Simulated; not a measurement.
# The AlN/GaN superlattice along [001]: levels across the interface, part 2 of 3

Wanted: how the levels line up in the AlN/GaN superlattice along [001].

DFT, LDA, plane-wave PAW, default files, scalar-relativistic.

So far: The structure; Relaxing the atoms.

## Step 3: Bands by layer

The main run: states along the in-plane path, weighed by the side they lie on, with the projected DOS and the planar potential.

input.yaml

```yaml
crystal:
  lattice:
    - [3.1623566695, 0.0, 0.0]
    - [0.0, 3.1623566695, 0.0]
    - [0.0, 0.0, 17.2411256947]
  atoms:
    - { symbol: Al, position: [0.0, 0.0, -0.0027567854] }
    - { symbol: "N", position: [0.5, 0.0, 0.0577977682] }
    - { symbol: Al, position: [0.5, 0.5, 0.1185020453] }
    - { symbol: "N", position: [0.0, 0.5, 0.1792077713] }
    - { symbol: Al, position: [0.0, 0.0, 0.2399128523] }
    - { symbol: "N", position: [0.5, 0.0, 0.3006158264] }
    - { symbol: Al, position: [0.5, 0.5, 0.3611683298] }
    - { symbol: "N", position: [0.0, 0.5, 0.4211740172] }
    - { symbol: Ga, position: [0.0, 0.0, 0.4860723539] }
    - { symbol: "N", position: [0.5, 0.0, 0.5505644944] }
    - { symbol: Ga, position: [0.5, 0.5, 0.6148748548] }
    - { symbol: "N", position: [0.0, 0.5, 0.6792028659] }
    - { symbol: Ga, position: [0.0, 0.0, 0.7435312724] }
    - { symbol: "N", position: [0.5, 0.0, 0.8078425321] }
    - { symbol: Ga, position: [0.5, 0.5, 0.8723360167] }
    - { symbol: "N", position: [0.0, 0.5, 0.9372363503] }
kpoints:
  mp_grid: { grid: [8, 8, 2] }
scf:
  occupations: { method: fermi_dirac, width: 0.02 }
  n_extra_bands: 16
hamiltonian:
  xc: lda
  pseudopotentials: { kind: paw }
output:
  forces: true
  stress: true
  write_potential: true
  volumetric_format: []
  dos:
    projected: true
    de: 0.05
    e_range: [-30, 12]
    nscf_kmesh: { grid: [12, 12, 4] }
    method: { smearing: { sigma: 0.1, scheme: gaussian } }
  eigenstates:
    kpoints:
      - [0.5, 0.5, 0.0]
      - [0.46428571, 0.46428571, 0.0]
      - [0.42857143, 0.42857143, 0.0]
      - [0.39285714, 0.39285714, 0.0]
      - [0.35714286, 0.35714286, 0.0]
      - [0.32142857, 0.32142857, 0.0]
      # [... 26 more points ...]
      - [0.5, 0.4, 0.0]
      - [0.5, 0.45, 0.0]
    e_range: [-8.0, 6.0]
    unfold:
      supercell_matrix: [[1, 0, 0], [0, 1, 0], [0, 0, 1]]
      layers: { axis: 3, edges: [0.12128, 0.30171, 0.61713, 0.80171] }
```

The run is started by

```sh
> dft run input.yaml --threads 3 --pin off --max-ram 8192MiB --backend cpu --events-out ev --progress --plain --runs-dir out
```

Numbers of over 12 decimals in the logs are rounded to 6 here.

What it wrote:

```text
Warning: the atoms were moved onto the symmetric positions of the space group found under crystal.symmetry.tolerance 1.0e-5 (fractional; no operation is sought that the atoms, as they stand in a round, miss by more than twice it, and no atom is moved by as much as it), and the run uses the moved positions. Before a round's move an operation carried an atom to 9.00e-5 Å from where it should land, the largest such dist [...]
[...]
Crystal: 16 atoms, lattice volume = 172.420 Å³
Basis set: ecut = 420 eV, 3425 PW (Γ)
Bands: 68, of which v1, the nominal top of the filled ones, is band 52 counted from 1 (51 counted from 0)
Symmetry: 8 space group operations
[...]
k-points: 30 of 128
[...]
SCF iter   1: F=—  HF=-19887.544377 eV  |F-HF|=—  |Δ(HF+E_count)|=         —  Δρ=1.11e-2  dr2=2.47e-1  ethr=1.77e-3  ⟨swp⟩=6.6  Hψ=8485  notcnv=0  defer=82
[...]
SCF iter   9: F=-19887.471627 eV  HF=-19887.471627 eV  |F-HF|=6.19e-9  |Δ(HF+E_count)|=   5.08e-8  Δρ=1.81e-6  dr2=5.19e-9  ethr=4.36e-11  ⟨swp⟩=7.3  Hψ=11456  notcnv=0
SCF 1 converged in 9 iterations: F = -19887.471627 eV  dr2 = 5.19e-9
[...]
NSCF: frozen V_eff on 84 k-points
[...]
SCF converged after 9 iterations
Free energy (F): -19887.471627 eV
[...]
Internal energy: -19887.471627 eV  (E = F + TS)
E sigma→0 (E₀):  -19887.471627 eV
Fermi energy:    9.739966 eV
[...]
--- Forces (eV/Å), atoms counted from 1 ---
  atom   1  Al    -0.00000000     0.00000000     0.00017602
  atom   2  N     -0.00000000     0.00000000    -0.00081913
  atom   3  Al     0.00000000     0.00000000     0.00026517
  atom   4  N      0.00000000     0.00000000     0.00000000
  atom   5  Al     0.00000000     0.00000000    -0.00026517
  atom   6  N     -0.00000000     0.00000000     0.00081913
  atom   7  Al     0.00000000     0.00000000    -0.00017602
  atom   8  N     -0.00000000     0.00000000    -0.00061118
  atom   9  Ga     0.00000000     0.00000000     0.00102478
  atom  10  N     -0.00000000     0.00000000    -0.00106815
  atom  11  Ga     0.00000000     0.00000000    -0.00007498
  atom  12  N      0.00000000     0.00000000     0.00000000
  atom  13  Ga     0.00000000     0.00000000     0.00007498
  atom  14  N     -0.00000000     0.00000000     0.00106815
  atom  15  Ga    -0.00000000     0.00000000    -0.00102478
  atom  16  N     -0.00000000     0.00000000     0.00061118
  max |Σ_I F_I| component: 1.08e-25 eV/Å
--- Stress (GPa, compression-positive) ---
       -4.033624       0.000000       0.000000
        0.000000      -4.033624       0.000000
        0.000000       0.000000      -0.005726
  P = ⅓ Tr σ = -2.6910 GPa (-26.910 kbar)
--- Band table (eV; the first three rows and the last of 30) ---
  k-point 0: bands = [... 48 lower, 7.8285, 8.3772, 8.3998, 8.3998, 11.0504, 11.3459, 12.2573, 12.3292, ... 12 higher]
  k-point 1: bands = [... 48 lower, 7.9195, 8.1474, 8.3875, 8.3875, 11.2487, 11.3881, 11.9129, 12.0208, ... 12 higher]
  k-point 2: bands = [... 48 lower, 7.8990, 8.0883, 8.2444, 8.3626, 11.7342, 11.8961, 12.7190, 12.8398, ... 12 higher]
  k-point 29: bands = [... 48 lower, 5.9593, 6.0066, 6.0066, 6.0478, 11.6878, 11.8016, 12.1052, 12.1781, ... 12 higher]
```

Elapsed: 76 s, on 3 threads of Intel Xeon at 2.80GHz (Skylake/Cascade Lake), shared host; peak memory 0.88 GiB.

The column dr2 measures how far the density is from self-consistency, as an energy; F and HF (Harris–Foulkes) agree once it is small.

This step gave:

* symmetry operations: 8
* gap on the k-mesh: 2.651 eV
* zero of energy: valence-band maximum
* share of occupied states in no projected shell: 0.0031 of the occupied states in the window

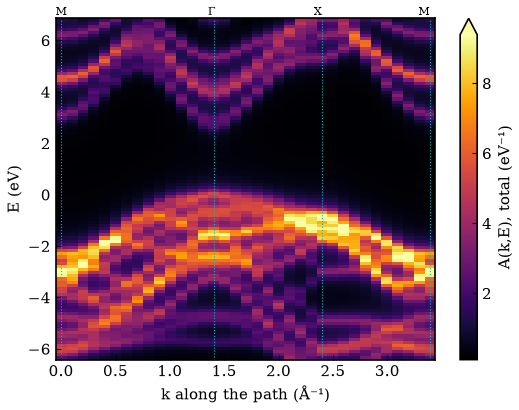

A(k,E), total over k along the path and E. Zero: valence-band maximum.

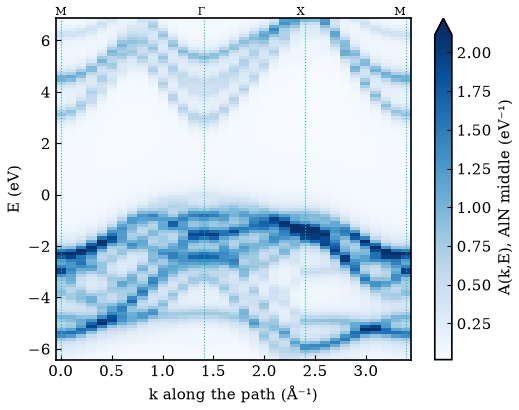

A(k,E), AlN middle over k along the path and E. Zero: valence-band maximum.

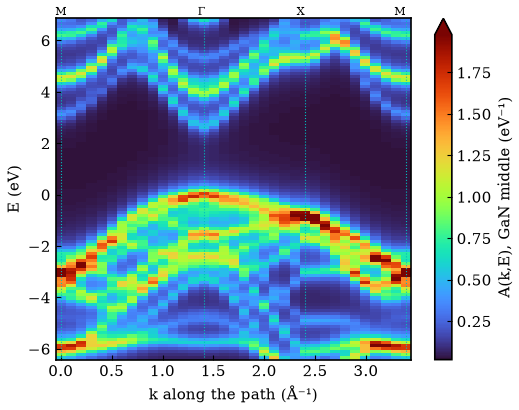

A(k,E), GaN middle over k along the path and E. Zero: valence-band maximum.

Peaks of A(k,E) at the labelled points: for each region the eleven nearest the zero at most, each over 6 % of that point's highest, less those above the energy where the solved bands run out; weight and spread sum the levels within three half widths or 0.3 eV, so near peaks share levels. Peaks of the spectral function, the first 40 of 77 rows:

```csv
point,weight on,E (eV),A (1/eV),weight near the peak,rms spread of levels (eV)
M,total,-5.96,5.271,6,0.305
M,total,-5.42,4.33,4,0.247
M,total,-4.76,4.044,2,0
M,total,-3.8,5.17,4,0.167
M,total,-3.48,6.028,12,0.339
M,total,-3,13.3,10,0.212
M,total,-2.32,7.532,5,0.236
M,total,3.12,3.303,2,0.028
M,total,4.52,6.182,4,0.048
M,total,6.22,3.425,2,0.016
M,AlN middle,-5.42,1.561,0.931,0.073
M,AlN middle,-4.78,0.989,0.495,0
M,AlN middle,-3.84,0.934,0.576,0.149
M,AlN middle,-2.98,2.068,1.367,0.173
M,AlN middle,-2.32,2.131,1.528,0.233
M,AlN middle,3.12,0.861,0.531,0.027
M,AlN middle,4.52,1.099,0.701,0.042
M,AlN middle,6.2,0.444,0.264,0.016
M,GaN middle,-5.92,1.814,1.356,0.133
M,GaN middle,-4.76,0.233,0.056,0
M,GaN middle,-3.48,1.518,2.53,0.302
M,GaN middle,-3.02,2.716,2.249,0.223
M,GaN middle,-2.34,0.735,0.375,0.222
M,GaN middle,3.12,0.375,0.218,0.026
M,GaN middle,4.54,1.162,0.744,0.043
M,GaN middle,6.22,0.813,0.475,0.016
Γ,total,-5.74,1.814,1,0
Γ,total,-4.7,2.648,2,0.116
Γ,total,-3.24,4.121,4,0.277
Γ,total,-2.38,8.085,6,0.151
Γ,total,-1.54,9.142,6,0.086
Γ,total,-0.78,5.662,4,0.129
Γ,total,-0.02,5.583,5,0.276
Γ,total,2.7,2.389,2,0.148
Γ,total,2.92,2.442,2,0.148
Γ,total,3.94,4.339,4,0.202
Γ,total,5.32,3.447,2,0
Γ,AlN middle,-4.62,0.796,0.51,0.079
Γ,AlN middle,-3.22,0.825,0.761,0.275
Γ,AlN middle,-2.4,1.752,1.254,0.142
```

The DOS has structure finer than the step of the table below, so its rows give means over 2 eV, whole bins alone (the curve runs from -17.4 to 8.07 eV). Peaks (eV: height): total -14.8: 19.1, -13.1: 82.8, -1.5: 13.0; N 2p -5.8: 4.82, -5.0: 5.54, -2.2: 9.98, -1.5: 10.8; Ga 3d -13.1: 77.4; N 2s -14.8: 7.09, -12.8: 3.75, -11.2: 2.13, 5.6: 1.34; Ga 4p -14.8: 2.28, 5.6: 1.45, 6.3: 1.52, 7.9: 1.40.

The DOS by E, zero at the valence-band maximum; means over each step; 7 of 8 lines; values in states/eV/cell:

| E (eV) | total | N 2p | Ga 3d | N 2s | Ga 4p | Al 3p | Ga 4s |
| --- | --- | --- | --- | --- | --- | --- | --- |
| -16 | 1.00 | 0.00279 | 0.192 | 0.420 | 0.158 | 0.0301 | 0.156 |
| -14 | 19.4 | 0.255 | 15.0 | 2.53 | 0.443 | 0.665 | 0.162 |
| -12 | 7.52 | 0.0912 | 4.39 | 1.90 | 0.486 | 0.403 | 0.171 |
| -10 | 0.0891 | 4.1e-4 | 0.0402 | 0.0327 | 0.0142 | 4.0e-4 | 9.6e-4 |
| -8 | 0.00563 | 0.00292 | 0 | 7.0e-5 | 9.5e-4 | 2.9e-4 | 0.00125 |
| -6 | 4.82 | 2.74 | 0.0511 | 0.192 | 0.348 | 0.362 | 0.805 |
| -4 | 5.49 | 3.59 | 0.0668 | 0.306 | 0.497 | 0.469 | 0.216 |
| -2 | 10.8 | 8.59 | 0.114 | 0.136 | 0.860 | 0.763 | 0.139 |
| 0 | 2.86 | 2.54 | 0.0560 | 0.0107 | 0.145 | 0.0548 | 0.0100 |
| 2 | 0.0200 | 0.00181 | 0 | 0.00707 | 0.00152 | 0.00325 | 0.00431 |
| 4 | 1.87 | 0.277 | 0.00455 | 0.407 | 0.389 | 0.469 | 0.106 |
| 6 | 5.68 | 1.15 | 0.0137 | 0.920 | 1.21 | 1.24 | 0.437 |

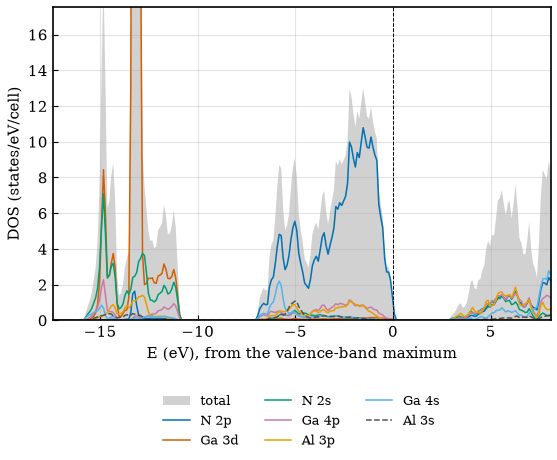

DOS against E. The peaks of deep states run off the scale.

This run's widths, added to any smearing of the DOS itself: Gaussian 0.3 eV, Lorentzian 0.1 eV plus 0.03 an eV of depth. Intensity against binding energy, zero at the valence-band maximum; values in % of the maximum within 13 eV:

```csv
binding energy (eV),21.2 eV,40.8 eV,1486.7 eV,2150 eV,5950 eV
0,14.9,15.0,0.422,0.450,0.682
2,91.3,91.6,2.40,2.94,7.00
4,34.6,35.9,2.01,2.67,7.76
6,31.7,33.2,3.46,5.37,23.3
8,0.890,1.42,0.608,0.659,1.08
10,0.312,1.94,1.73,1.80,2.27
12,-,18.9,18.6,19.5,25.4
14,-,22.3,22.6,23.4,28.5
16,-,3.27,2.97,3.28,5.49
```

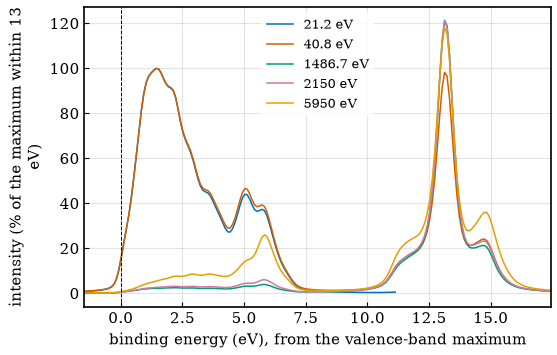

Intensity, plotted against binding energy.

Maxima picked by a test of local sharpness, so broad peaks and shoulders can be missing; peaks within 0.45 eV of a curve's cut are left out. Valence peaks, by row:

```
photon energy (eV)  binding energy (eV)  height (% of the maximum within 13 eV)  main shell  its share (%)
              21.2                5.752                                    37.3        N 2p          97.92
              21.2                5.052                                   44.19        N 2p          97.79
              21.2                1.452                                     100        N 2p          98.88
              40.8                 14.7                                   24.09        N 2s          48.52
              40.8                13.15                                   98.82       Ga 3d          84.28
              40.8                5.752                                   39.27        N 2p          92.48
              40.8                5.052                                   46.72        N 2p          91.97
              40.8                1.452                                     100        N 2p          98.29
              1487                 14.7                                   21.28       Ga 3d          72.81
              1487                13.15                                   122.2       Ga 3d          96.42
              2150                 14.7                                   23.26       Ga 3d          65.47
              2150                13.15                                   121.7       Ga 3d          95.13
              2150                5.802                                   6.033       Ga 4s          65.06
              5950                 14.8                                   36.13        N 2s          40.07
              5950                13.15                                   118.7       Ga 3d          87.21
              5950                5.852                                   25.94       Ga 4s          84.09
              5950                3.602                                   8.526       Ga 4s          44.28
              5950                2.902                                   8.492       Ga 4s          41.77
```

The planar mean, electrostatic potential oscillates, so the rows of the table below give means over windows of 2 Å about each position, cut where the curve ends. Its maxima inside the range that stand out by 2 % of the span (Å: eV): 2.0: -2.28, 4.2: -2.28, 6.2: -2.28, 7.9: -3.63, 8.8: -3.62, 10.2: -3.61, 11.1: -3.63, 12.4: -3.63, 13.2: -3.61, 14.7: -3.61, 15.5: -3.63. Its minima: 1.0: -6.01, 3.2: -5.95, 5.2: -6.01, 7.2: -5.72, 8.3: -4.08, 9.5: -5.32, 10.6: -4.07, 11.8: -5.27, 12.8: -4.07, 13.9: -5.32, 15.1: -4.08, 16.2: -5.72.

From the valence-band maximum. The planar mean, electrostatic potential by z; means over each step:

```
z (Å)  planar mean, electrostatic potential (eV)
    0                                      -4.06
    2                                      -3.88
    4                                      -3.88
    6                                      -3.91
    8                                      -4.34
   10                                      -4.30
   12                                      -4.30
   14                                      -4.27
   16                                      -4.30
```

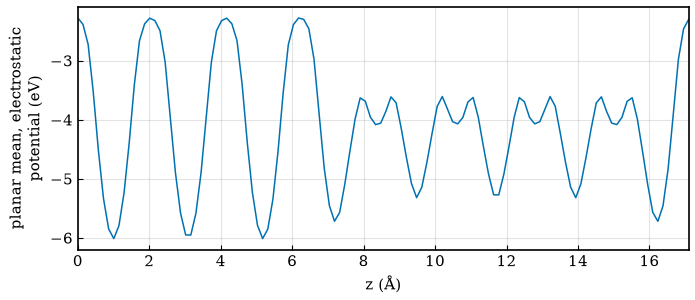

Planar mean, electrostatic potential, plotted against z.

The intensity has structure finer than the step of the table below, so its rows give means over 2 eV, whole bins alone (the curve runs from -17.4 to 1.47 eV). Peaks (eV: height): Al K-beta -13.0: 98.1, -5.1: 69.4, -2.1: 100.0; Al K-beta, E along x -13.0: 102, -5.1: 64.2, -2.1: 101; Al K-beta, E along y -13.0: 102, -5.1: 64.2, -2.1: 101; Al K-beta, E along z -13.0: 89.3, -5.1: 79.7, -2.1: 97.1; Al L2,3 -13.3: 31.1, -5.0: 99.7.

Shapes are the site's partial DOS without matrix elements, which overweights lines from ligand s bands. Table of intensity by emission energy less the core level's binding energy, zero at the valence-band maximum; means over each step; 7 of 14 lines; values in % of the unpolarised maximum:

```csv
emission energy less the core level's binding energy (eV),Al K-beta,"Al K-beta, E along x","Al K-beta, E along y","Al K-beta, E along z","Al L2,3",N K,"N K, E along x"
-16,11.7,12.0,12.0,11.2,6.34,0.194,0.191
-14,68.0,70.6,70.6,62.8,27.7,2.05,2.08
-12,46.5,48.0,48.0,43.5,8.77,1.50,1.50
-10,5.74,5.94,5.94,5.33,0.805,0.441,0.441
-8,4.98,5.13,5.13,4.67,0.872,1.35,1.37
-6,40.9,40.3,40.3,42.2,34.9,26.7,27.5
-4,60.9,59.6,59.6,63.5,37.6,38.4,38.9
-2,84.1,86.1,86.1,80.1,17.1,85.1,85.8
0,13.6,13.9,13.9,13.0,1.13,28.0,25.7
```

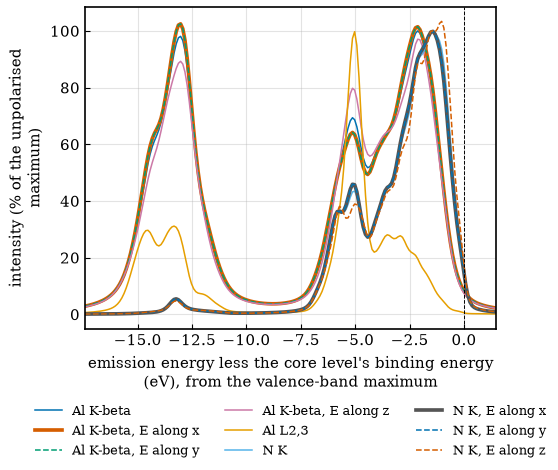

Intensity against emission energy less the core level's binding energy.

Shapes are the site's partial DOS without matrix elements, which overweights lines from ligand s bands. Emission peaks, by row, the first 40 of 48 rows:

```csv
line,energy (eV),height (%)
Al K-beta,-13.05,98.17
Al K-beta,-5.102,69.42
Al K-beta,-2.102,100
"Al K-beta, E along x",-13.05,102.6
"Al K-beta, E along x",-5.102,64.17
"Al K-beta, E along x",-2.152,101.5
"Al K-beta, E along y",-13.05,102.6
"Al K-beta, E along y",-5.102,64.17
"Al K-beta, E along y",-2.152,101.5
"Al K-beta, E along z",-13.05,89.27
"Al K-beta, E along z",-5.102,79.92
"Al K-beta, E along z",-2.102,97.25
"Al L2,3",-14.55,29.74
"Al L2,3",-13.35,31.13
"Al L2,3",-5.052,100
"Al L2,3",-3.502,28.09
"Al L2,3",-2.952,27.73
N K,-13.25,5.224
N K,-5.752,36.91
N K,-5.052,43.62
N K,-1.452,100
"N K, E along x",-13.25,5.469
"N K, E along x",-5.752,36.41
"N K, E along x",-5.102,46.11
"N K, E along x",-1.452,99.94
"N K, E along y",-13.25,5.469
"N K, E along y",-5.752,36.41
"N K, E along y",-5.102,46.11
"N K, E along y",-1.452,99.94
"N K, E along z",-5.702,38.25
"N K, E along z",-5.002,39.02
"N K, E along z",-1.502,100.1
"N K, E along z",-1.052,103.5
Ga K-beta valence,-14.75,57.11
Ga K-beta valence,-11.75,51.35
Ga K-beta valence,-2.402,100
"Ga K-beta valence, E along x",-14.75,57.28
"Ga K-beta valence, E along x",-11.8,51.32
"Ga K-beta valence, E along x",-2.402,100.5
"Ga K-beta valence, E along y",-14.75,57.28
```

Table of broadened DOS, unweighted empty DOS by E, zero at the valence-band maximum; read off at these points:

```csv
E (eV),"broadened DOS, unweighted empty DOS (states/eV/cell)"
2.0,2.0e-4
3.0,0.306
4.0,1.73
5.0,4.56
5.7,6.52
6.0,6.41
7.0,4.08
```

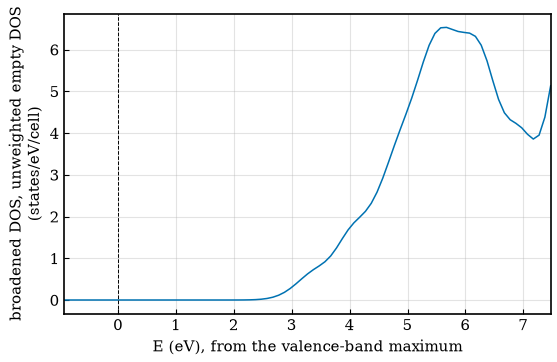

Broadened DOS, unweighted empty DOS, plotted against E.

Recipe: projected DOS times atomic cross section and asymmetry factor (unpolarised light, 60° from the beam), occupied states only, Fermi edge at 77 K, a Lorentzian width of 0.1 eV growing by 0.03 eV per eV of binding energy, and a resolution of 0.3 eV. Curves are cut 10 eV under the photon energy, above any shell that the free atom's threshold puts out of reach, or at the lower edge of the window: 11.2 eV at 21.2 eV, 17.5 eV at 40.8 eV, 17.5 eV at 1486.7 eV, 17.5 eV at 2150 eV and 17.5 eV at 5950 eV. Matrix elements of the solid and inelastic losses aren't modelled, nor non-dipole terms, which matter above 3 keV.

Share of each shell in the spectrum's area (%), by photon energy:

| shell | 21.2 eV | 40.8 eV | 1486.7 eV | 2150 eV | 5950 eV |
| --- | --- | --- | --- | --- | --- |
| Al 3s | 0.2 | 0.5 | 1.2 | 1.7 | 4.1 |
| N 2s | 0.0 | 8.6 | 9.5 | 12.0 | 20.3 |
| N 2p | 98.3 | 68.6 | 1.3 | 1.2 | 0.7 |
| Ga 4s | 0.0 | 0.3 | 2.9 | 4.9 | 19.6 |
| Ga 4p | 1.3 | 0.3 | 1.8 | 2.6 | 5.0 |
| Ga 3d | 0.0 | 20.9 | 83.0 | 77.3 | 50.0 |

Regions along c: AlN middle from 2.1 to 5.2 Å, GaN middle from 10.6 to 13.8 Å.

States with weight above 0.08 nearest the zero at M of the zone, within the window kept, -6.6 to 6.7 eV (levels that the program groups as degenerate share a row):

```
E (eV)  weight, total  weight, AlN middle  weight, GaN middle
 -3.06           1.00                0.04                0.22
 -3.04           2.00                0.30                0.84
 -2.98           2.00                0.19                0.10
 -2.98           1.00                0.36                0.38
 -2.98           1.00                0.01                0.01
 -2.90           1.00                0.30                0.07
 -2.33           1.00                0.38                0.11
 -2.32           2.00                0.62                0.15
 -2.27           1.00                0.22                0.06
  3.09           1.00                0.21                0.07
```

States with weight above 0.08 nearest the zero at Γ of the zone, within the window kept, -6.6 to 6.7 eV (levels that the program groups as degenerate share a row):

| E (eV) | weight, total | weight, AlN middle | weight, GaN middle |
| --- | --- | --- | --- |
| -2.39 | 2.00 | 0.65 | 0.19 |
| -2.36 | 2.00 | 0.24 | 0.44 |
| -1.63 | 2.00 | 0.39 | 0.20 |
| -1.55 | 2.00 | 0.44 | 0.44 |
| -1.44 | 1.00 | 0.38 | 0.15 |
| -1.41 | 1.00 | 0.06 | 0.15 |
| -0.83 | 2.00 | 0.83 | 0.20 |
| -0.57 | 2.00 | 0.07 | 0.23 |
| -0.02 | 1.00 | 0.10 | 0.28 |
| 0.00 | 2.00 | 0.04 | 0.76 |

States with weight above 0.08 nearest the zero at X of the zone, within the window kept, -6.6 to 6.7 eV (levels that the program groups as degenerate share a row):

```csv
E (eV),"weight, total","weight, AlN middle","weight, GaN middle"
-1.34,1.00,0.26,0.00
-1.33,1.00,0.92,0.00
-1.31,1.00,0.23,0.00
-1.25,1.00,0.06,0.00
-0.95,1.00,0.00,0.03
-0.88,1.00,0.00,0.17
-0.85,1.00,0.00,0.95
-0.84,1.00,0.00,0.19
-0.77,1.00,0.18,0.16
-0.76,1.00,0.20,0.19
```

The largest force component on a free atom is 0.001 eV/Å, so the atoms are at rest for these settings too.

(Continued in part 3 of 3.)

[Logs are printed without paths, hosts, clocks, repeated set-up lines and the standing remarks that a program may print on its own settings, such as how far it seeks lower states.]

[Hosts, paths, dates, database ids (printed as entryN), source tags and the programs' standing remarks are cut or masked in the printed files.]

[Maps of the electrostatic potential energy from the program leave out the sawtooth potential of an applied field or a dipole correction, so their vacuum need not be flat; work functions include it.]
